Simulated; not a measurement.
# N: a listed cell, distorted in several ways, part 2 of 2

Aim: see how energy, forces, stress and gap of N answer to further strains and shifts, swapped elements, distortions that keep the symmetry. Nothing is relaxed unless a step says so.

DFT PBE, scalar-relativistic, plane waves, PAW. The steps go on from the part before.

## 11. A change within a subgroup

What differs from the listed cell: strain xx, yy, zz, yz, xz, xy = +2.6, +3.6, +1.6, +0.0, +0.4, +0.0 %; atoms moved by 0.06 Å root mean square, at most 0.08 Å.

File input.yaml:

```yaml
crystal:
  lattice:
    - [4.1916361623, 0.0, 0.018255757]
    - [0.0, 4.2296587792, 0.0]
    - [0.0238962322, 0.0, 5.4313944029]
  atoms:
    - { symbol: "N", position: [0.910523508, 0.922938204, -0.0002463581] }
    - { symbol: "N", position: [0.589476492, 0.4065263336, 0.5002463581] }
    - { symbol: "N", position: [0.089476492, 0.0934736664, 0.0002463581] }
    - { symbol: "N", position: [0.410523508, 0.577061796, 0.4997536419] }
basis:
  ecutwfc: 420
kpoints:
  mp_grid: { grid: [6, 6, 4] }
hamiltonian:
  xc: pbe
scf:
  occupations: { method: gaussian, width: 0.02 }
output:
  forces: true
  stress: true
  eigenvalues: true
```

On the command line:

```
> dft run input.yaml --threads 1 --pin off --max-ram 1331MiB --backend cpu --events-out ev --progress --plain --runs-dir out
```

What it wrote, shortened:

```text
Warning: RAYON_NUM_THREADS=1 ignored (pool sized by the plan → 1); use --threads N
[...]
Pseudopotentials: kind: paw
Pseudopotential: N, paw, valence charge 5, recommended cutoff 420 eV (normal), N.paw
Functional definition: PBE
[...]
Crystal: 4 atoms, lattice volume = 96.292 Å³
Basis set: ecut = 420 eV, 1855 PW (Γ), exchange–correlation on 60×60×80 points (8 copies of the dense FFT grid, shifted against one another)
Bands: 14, of which v1, the nominal top of the filled ones, is band 10 counted from 1 (9 counted from 0)
Symmetry: 2 space group operations
Space group: Pc (ITA 7), of the structure as read, at distance tolerance 4.6e-5 Å
k-points: 56 of 144 (time reversal used)
[...]
SCF iter   1: F=—  HF=-1535.453235 eV  |F-HF|=—  |Δ(HF+E_count)|=         —  Δρ=4.53e-3  dr2=1.80e-2  ethr=1.77e-3  ⟨swp⟩=5.2  Hψ=4313  notcnv=0
[...]
SCF iter   7: F=-1535.478506 eV  HF=-1535.478506 eV  |F-HF|=8.27e-10  |Δ(HF+E_count)|=   2.77e-8  Δρ=9.02e-7  dr2=2.40e-10  ethr=4.17e-11  ⟨swp⟩=2.0  Hψ=2794  notcnv=0
[...]
SCF converged after 7 iterations
Free energy (F): -1535.478506 eV
[...]
E sigma→0 (E₀):  -1535.478506 eV
Fermi energy:    -2.059380 eV
[...]
--- Forces (eV/Å), atoms counted from 1 ---
  atom   1  N     -7.74629376    -7.45963723    -0.06192238
  atom   2  N      7.74629328    -7.45261700     0.06192236
  atom   3  N      7.74629328     7.45261700     0.06192236
  atom   4  N     -7.74629376     7.45963723    -0.06192238
[...]
--- Stress (GPa, compression-positive) ---
       19.625062      -0.000000       0.143099
       -0.000000      18.137566      -0.000000
        0.143099      -0.000000       0.267634
  P = ⅓ Tr σ = 12.6768 GPa (126.768 kbar)
--- Band table (eV; the first three rows and the last of 56) ---
  k-point 0: bands = ["-25.0020", "-24.9627", "-8.8600", "-8.8579", "-8.2711", "-7.8713", "-7.8656", "-7.7937", "-6.8295", "-6.1003", "1.8676", "2.7749", "3.0738", "3.0938"]
[...]
```

It took 14 s on 1 thread of an x86-64 CPU, shared host; peak memory 0.39 GiB.

## 12. The same system, input altered

input.yaml: that of step 11 with these lines changed.

```diff
@@ -18,5 +18,7 @@
   occupations: { method: gaussian, width: 0.02 }
+  max_iter: 75
 output:
   forces: true
+  eigenvalues: true
   stress: true
-  eigenvalues: true
+total_charge: 4
```

On the command line:

```
> dft run input.yaml --threads 1 --pin off --max-ram 1331MiB --backend cpu --events-out ev --progress --plain --runs-dir out
```

What it wrote, shortened:

```text
Warning: RAYON_NUM_THREADS=1 ignored (pool sized by the plan → 1); use --threads N
[...]
[... 3 set-up lines as earlier in the session ...]
[...]
Crystal: 4 atoms, lattice volume = 96.292 Å³
Basis set: ecut = 420 eV, 1855 PW (Γ), exchange–correlation on 60×60×80 points (8 copies of the dense FFT grid, shifted against one another)
Bands: 12, of which v1, the nominal top of the filled ones, is band 8 counted from 1 (7 counted from 0)
[... 2 set-up lines as earlier in the session ...]
k-points: 56 of 144 (time reversal used)
[...]
SCF iter   1: F=—  HF=-1508.573456 eV  |F-HF|=—  |Δ(HF+E_count)|=         —  Δρ=1.51e-1  dr2=1.80e1  ethr=1.77e-3  ⟨swp⟩=5.9  Hψ=4477  notcnv=0
[...]
SCF iter  10: F=-1500.293614 eV  HF=-1500.293614 eV  |F-HF|=2.93e-9  |Δ(HF+E_count)|=   1.83e-8  Δρ=3.66e-6  dr2=6.42e-9  ethr=6.25e-10  ⟨swp⟩=6.0  Hψ=3357  notcnv=0
[...]
SCF converged after 10 iterations
Free energy (F): -1500.293614 eV
[...]
E sigma→0 (E₀):  -1500.293614 eV
Fermi energy:    -12.243435 eV
[...]
--- Forces (eV/Å), atoms counted from 1 ---
  atom   1  N    -10.99679776   -10.65406039    -0.09483429
  atom   2  N     10.99683979   -10.58857764     0.09485763
  atom   3  N     10.99683979    10.58857764     0.09485763
  atom   4  N    -10.99679776    10.65406039    -0.09483429
[...]
--- Stress (GPa, compression-positive) ---
       18.598032       0.000000       0.136202
        0.000000      16.109768       0.000000
        0.136202       0.000000      -9.161218
  P = ⅓ Tr σ = 8.5155 GPa (85.155 kbar)
--- Band table (eV; the first three rows and the last of 56) ---
  k-point 0: bands = ["-30.5010", "-30.4834", "-14.2198", "-14.2165", "-12.6404", "-12.4795", "-12.4744", "-12.4287", "-12.0582", "-11.8141", "-1.9584", "-1.6629"]
[...]
```

Run time: 16 s. Hardware: 1 thread of an x86-64 CPU, shared host; peak memory 0.38 GiB.

## 13. A look at that input

This run ends as converged. It gives a largest force of 15.3 eV/Å, far from the sound run.

The suspect setting: total_charge is 4. The typed charge changes the electron count, so this is no longer the system that was meant.

The way back: delete total_charge (the default then holds).

| run | ending | energy change | pressure (GPa) | gap (eV) | force (eV/Å) | cycles | time |
| --- | --- | --- | --- | --- | --- | --- | --- |
| step 11 | converged | - | 12.7 | 7.85 | 10.75 | 7 | 14 s |
| altered | converged | not comparable | 8.5 | 0.37 | 15.31 | 10 | 16 s |

A change of charge puts the total energy on another scale; the pressure goes from 12.7 to 8.5 GPa, the gap on the mesh goes from 7.85 to 0.37 eV and the largest force goes from 10.75 to 15.31 eV/Å. A charged periodic cell is neutralised by a uniform background, so its energy and pressure also depend on the cell's size.

## 14. Forces of step 11

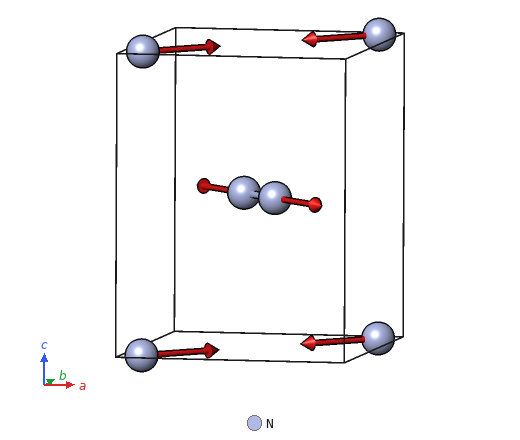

The distorted cell with the forces as red arrows; the longest stands for 10.75 eV/Å.

## 15. All points side by side

The summary covers parts 1 to 2.

```
step                                case  energy (meV/atom)  pressure (GPa)  largest force (eV/Å)  gap on the mesh (eV)
   3  substitution of an element: N → Bi                n/a            31.8                 65.49                  2.04
   5          a change within a subgroup               +0.0            -8.9                  7.44                  6.68
   8     a change within the space group             +749.9            37.5                 31.14                  8.55
  11          a change within a subgroup              +15.7            12.7                 10.75                  7.85
```

Energies are counted from step 5, with the smearing taken to zero. Other atoms or functionals have another zero of energy (n/a). 

**Reading.** Among the distorted cells of the listed formula and level the largest force, 31.14 eV/Å, comes in step 8, shared by 4 atoms. Among the distorted cells of the listed formula and level the gap runs from 6.68 eV to 8.55 eV. These runs have no spin-orbit coupling; with Bi it would split and shift bands. Where forces pass 15 eV/Å atoms stand far too close, the PAW spheres overlap strongly and those numbers are rough.

These are semilocal Kohn-Sham gaps, which aren't the measured quantity. Such gaps usually fall short of the measured ones; spin-orbit coupling, left out here, narrows gaps with Bi, so the two errors partly cancel.
